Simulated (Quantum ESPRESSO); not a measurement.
# SnS₂ seen along its three axes

SnS₂, hexagonal, space group P6₃mc (No. 186), with a = 3.634 Å and c = 11.414 Å. The picture shows the structure after relaxing cell and atoms with LDA in Quantum ESPRESSO.

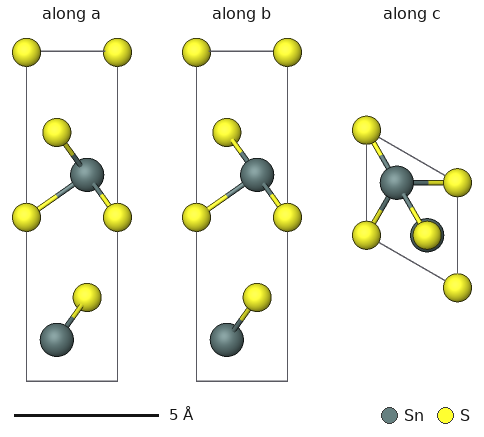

Down c the outline of the cell is a rhombus with angles of 60° and 120°, 3.63 Å on a side. The other two views show the cell's height c = 11.41 Å.

Atoms that lie behind one another merge in such a view: the 12 balls drawn show at 8 places down a, 8 places down b and 6 places down c.

This is not the usual form of SnS₂, which has the space group P3̄m1.

Measured cost: 5.7 min on 4 MPI ranks of Arm Neoverse V2, shared host (Quantum ESPRESSO's pw.x, cell relaxation, LDA, SnS2, 6 atoms, k-mesh 9×9×2, cutoff 979.6 eV).

[This study's Quantum ESPRESSO runs used version 7.5.]
